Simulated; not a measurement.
# Where Nb_Mg puts its levels in the gap of MgF2 (P4_2/mnm)

Charge states of Nb_Mg in MgF2 (P4_2/mnm), set against the band edges. Model: a cell of 72 host atoms with 1 Mg taken out and 1 Nb put in.

Main program and level: unnamed code; place-levels on PBEsol runs: charge-transition levels and formation energies with image-charge correction and potential alignment at the atomic sites; PAW set soft_1.

## (1) The structure

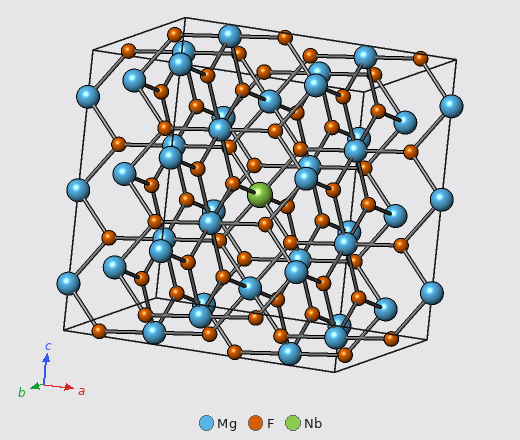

Start, viewed from a free direction; magnesium blue, fluorine orange, niobium green. Some periodic images of atoms are drawn too.

The cell holds 72 atoms: 23 Mg, 48 F and 1 Nb. Cell: a = 9.279 Å, b = 9.279 Å, c = 9.191 Å, α = 90.0°, β = 90.0°, γ = 90.0°. It derives from MgF2 (space group P4_2/mnm). Nearest the centre at fractional (0.500, 0.500, 0.667): Nb68 at 0.00 Å, F15 at 1.99 Å, F71 at 1.99 Å, F28 at 2.00 Å, F54 at 2.00 Å, F34 at 2.00 Å, F48 at 2.00 Å, Mg62 at 3.06 Å.

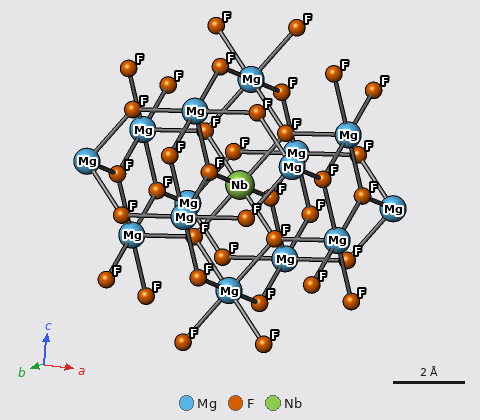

The atoms within 5 Å of the centre.

The host's dielectric constants go in as inputs: (2.03, 2.03, 2.06) for the electrons alone, (5.73, 5.73, 4.84) with the ions, from a response run on this crystal (DFPT, PBEsol) at that run's own cell.

The cell's shortest repeat is 9.2 Å.

## (2) What was run first

Levels follow from differences of total energies between charge states, each relaxed by itself.

Each atom starts 0.05 Å or so off its site in a random direction: a symmetric start keeps its symmetry, and would miss off-centre moves and Jahn–Teller distortions. Forces are taken at one point at (¼, ¼, ¼). The cell holds 1 electron more than the neutral one, with a uniform background that keeps it neutral on the whole.

The sampling was tested on the host first: at the k-points planned (1x1x1 shifted 0.25 0.25 0.25) its energy lies 0.000 eV an atom from the dense-mesh value, under the bound of 0.02 eV set for this test; that bounds the host's error, not the defect's.

One of the inputs; charge, spin and start change from state to state.

The input, qm1.relax_smeared/input.yaml:

```yaml
crystal:
  lattice:
    - [9.27873723, 0.0, 0.0]
    - [0.0, 9.27873723, 0.0]
    - [0.0, 0.0, 9.19092355]
  atoms:
    - { symbol: Mg, position: [0.25, 0.25, 0.16666667] }
    - { symbol: Mg, position: [0.0, 0.0, 0.0] }
[... 4 atom lines left out ...]
    - { symbol: Mg, position: [0.25, 0.25, 0.5] }
[... 5 atom lines left out ...]
    - { symbol: Mg, position: [0.25, 0.25, 0.83333333] }
[... 1 atom line left out ...]
    - { symbol: F, position: [0.34826869, 0.34826869, 0.66666667] }
[... 9 atom lines left out ...]
    - { symbol: Mg, position: [0.25, 0.75, 0.5] }
[... 2 atom lines left out ...]
    - { symbol: F, position: [0.40173131, 0.59826869, 0.5] }
[... 4 atom lines left out ...]
    - { symbol: F, position: [0.34826869, 0.84826869, 0.66666667] }
    - { symbol: F, position: [0.40173131, 0.59826869, 0.83333333] }
    - { symbol: F, position: [0.15173131, 0.65173131, 0.66666667] }
[... 7 atom lines left out ...]
    - { symbol: Mg, position: [0.75, 0.25, 0.5] }
[... 4 atom lines left out ...]
    - { symbol: F, position: [0.59826869, 0.40173131, 0.5] }
    - { symbol: Mg, position: [0.75, 0.25, 0.83333333] }
[... 1 atom line left out ...]
    - { symbol: F, position: [0.84826869, 0.34826869, 0.66666667] }
[... 1 atom line left out ...]
    - { symbol: F, position: [0.65173131, 0.15173131, 0.66666667] }
    - { symbol: F, position: [0.59826869, 0.40173131, 0.83333333] }
[... 1 atom line left out ...]
    - { symbol: Mg, position: [0.5, 0.5, 0.0] }
[... 4 atom lines left out ...]
    - { symbol: Mg, position: [0.75, 0.75, 0.5] }
    - { symbol: Mg, position: [0.5, 0.5, 0.33333333] }
[... 4 atom lines left out ...]
    - { symbol: Mg, position: [0.75, 0.75, 0.83333333] }
    - { symbol: Nb, position: [0.5, 0.5, 0.66666667] }
[... 2 atom lines left out ...]
    - { symbol: F, position: [0.65173131, 0.65173131, 0.66666667] }
    - { symbol: F, position: [0.59826869, 0.90173131, 0.83333333] }
  host:
    repeats: [2, 2, 3]
    atoms:
      - { symbol: Mg, position: [0.5, 0.5, 0.5] }
      - { symbol: Mg, position: [0.0, 0.0, 0.0] }
      - { symbol: F, position: [0.69653738, 0.69653738, 0.0] }
      - { symbol: F, position: [0.80346262, 0.19653738, 0.5] }
      - { symbol: F, position: [0.30346262, 0.30346262, 0.0] }
      - { symbol: F, position: [0.19653738, 0.80346262, 0.5] }
total_charge: -1
basis:
  ecutwfc: 420
  xc_grid: 2
hamiltonian:
  xc: pbesol
  pseudopotentials: { kind: paw, paw: { folder: soft_1 }, xc_functional: pbe }
kpoints:
  mp_grid: { grid: [1, 1, 1], shift: [0.25, 0.25, 0.25] }
scf:
  occupations: { method: fermi_dirac, width: 0.01 }
  max_iter: 100
output:
  forces: true
  charged_corrections:
    epsilon: [2.03, 2.03, 2.06]
    static_epsilon: [5.73, 5.73, 4.84]
    defect_position: [0.5, 0.5, 0.666667]
relax:
  f_tol: 0.02
  max_steps: 80
  random_displacement: { amplitude: 0.05, seed: 8295 }
checkpoint:
  write: "../qm1.relax_smeared.run"
  compress: false
  write_wavefunctions: true
  write_every: 100000
```

On the command line:

```sh
$ dft run input.yaml --threads 4 --pin off --max-ram 15073MiB --backend cpu --events-out ev --progress --plain --runs-dir out
```

Defect states can disperse in a cell of this size, so the energy is taken again at a 2×2×2 shifted mesh, on the relaxed structure.

The run of this state that the levels use, under PBEsol:

The input, qm1.point/input.yaml:

```yaml
crystal:
  checkpoint: "../qm1.relax_smeared.run"
  host: checkpoint
total_charge: -1
basis:
  ecutwfc: 420
  xc_grid: 2
hamiltonian:
  xc: pbesol
  pseudopotentials: { kind: paw, paw: { folder: soft_1 }, xc_functional: pbe }
kpoints:
  mp_grid: { grid: [2, 2, 2], shift: [0.5, 0.5, 0.5] }
scf:
  occupations: { method: fermi_dirac, width: 0.01 }
  max_iter: 100
output:
  forces: true
  eigenvalues: true
  charged_corrections:
    epsilon: [2.03, 2.03, 2.06]
    static_epsilon: [5.73, 5.73, 4.84]
    defect_position: [0.5, 0.5, 0.666667]
  eigenstates: { localisation: true }
  populations: true
  band_densities: [{ bands: [v1, v1] }, { bands: [c1, c1] }]
  write_density: true
  write_potential: true
  volumetric_format: npy
checkpoint:
  read: "../qm1.relax_smeared.run"
  write: "../qm1.point.run"
  compress: false
  write_wavefunctions: false
  write_every: 100000
```

Relaxations under PBEsol at one point at (¼, ¼, ¼); times on 4 threads of Intel Xeon 6975P-C (Granite Rapids), shared host:

| charge | moment (μB) | occupations | outcome | steps | largest displacement against the far atoms (Å) | time |
| --- | --- | --- | --- | --- | --- | --- |
| −1 | 0 | fixed | not converged | - | - | 56 s |
| −1 | 0 | fermi-dirac | converged | 9 | 0.42 | 2.3 min |
| −1 | 4 | fixed | converged | 5 | 0.19 | 82 s |
| −1 | 2 | fixed | converged | 5 | 0.19 | 2.3 min |
| 0 | 1 | fixed | converged | 8 | 0.19 | 3.6 min |
| 0 | 3 | fixed | converged | 5 | 0.18 | 2.4 min |
| +1 | 0 | fixed | not converged | - | - | 54 s |
| +1 | 0 | fermi-dirac | converged | 5 | 0.09 | 79 s |
| +1 | 2 | fixed | converged | 8 | 0.12 | 2.5 min |
| +2 | 1 | fixed | converged | 5 | 0.15 | 92 s |

Single points under PBEsol at a 2×2×2 shifted mesh; times on 4 threads of Intel Xeon 6975P-C (Granite Rapids), shared host:

| charge | moment (μB) | occupations | outcome | time |
| --- | --- | --- | --- | --- |
| −1 | 0 | fermi-dirac | converged | 86 s |
| −1 | 4 | fermi-dirac | converged | 2 min |
| −1 | 2 | fermi-dirac | converged | 2.2 min |
| 0 | 1 | fermi-dirac | converged | 3.3 min |
| 0 | 3 | fermi-dirac | converged | 1.8 min |
| +1 | 0 | fermi-dirac | converged | 71 s |
| +1 | 2 | fermi-dirac | converged | 70 s |
| +2 | 1 | fermi-dirac | converged | 1.7 min |

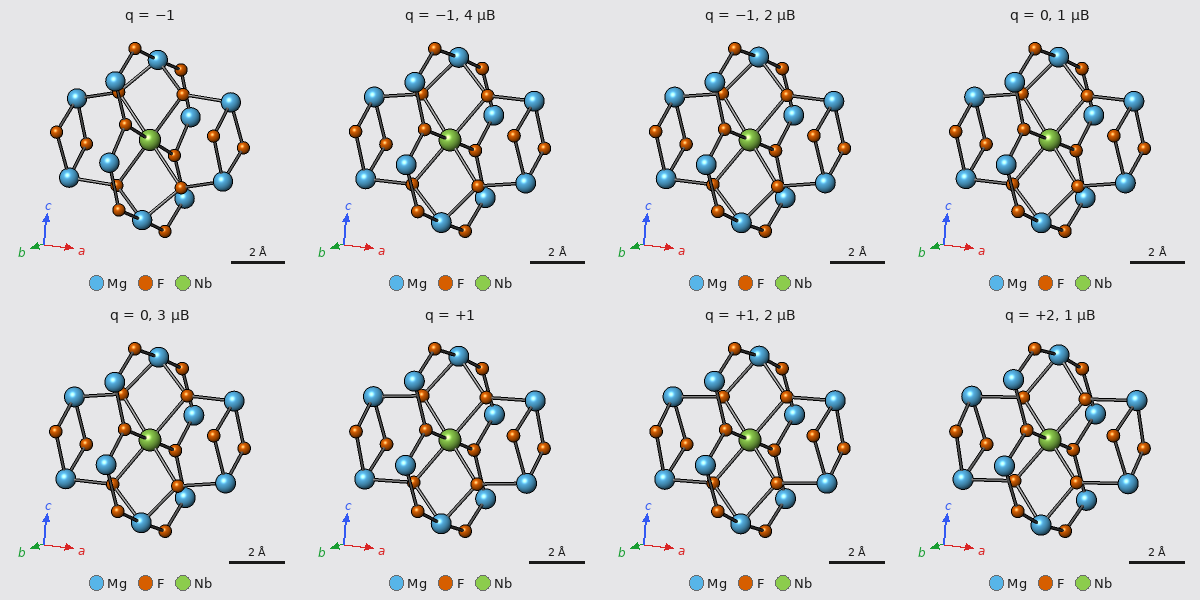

The structures near the centre after relaxation with PBEsol, by charge.

Distances (Å) from Nb68 to the nearest atoms after relaxation with PBEsol:

| charge | moment (μB) | 1. | 2. | 3. | 4. | 5. | 6. |
| --- | --- | --- | --- | --- | --- | --- | --- |
| −1 | 0 | F 2.11 | F 2.12 | F 2.23 | F 2.23 | F 2.25 | F 2.25 |
| −1 | 4 | F 2.14 | F 2.14 | F 2.18 | F 2.18 | F 2.18 | F 2.18 |
| −1 | 2 | F 2.14 | F 2.14 | F 2.18 | F 2.18 | F 2.18 | F 2.18 |
| 0 | 1 | F 2.12 | F 2.12 | F 2.17 | F 2.17 | F 2.17 | F 2.17 |
| 0 | 3 | F 2.14 | F 2.14 | F 2.17 | F 2.17 | F 2.17 | F 2.17 |
| +1 | 0 | F 2.02 | F 2.02 | F 2.08 | F 2.08 | F 2.09 | F 2.09 |
| +1 | 2 | F 2.04 | F 2.04 | F 2.05 | F 2.05 | F 2.11 | F 2.11 |
| +2 | 1 | F 1.93 | F 1.93 | F 2.00 | F 2.00 | F 2.00 | F 2.00 |

(Part 1 of 2 ends here.)

[Logs are printed without paths, hosts, clocks, repeated set-up lines and the standing remarks that a program may print on its own settings, such as how far it seeks lower states.]

[Hosts, paths, dates, database ids (printed as entryN), source tags and the programs' standing remarks are cut or masked in the printed files.]

[Where a table of states has a column of steps, it counts the stored structures, which are thinned; the runs took as many ionic steps or more.]

[A defect's name tells the site on which it was built; relaxed atoms can leave that site.]

[For some hosts the program warned that the k-mesh of the response run may be too coarse for force constants and the static dielectric constant; such warnings are not shown here.]
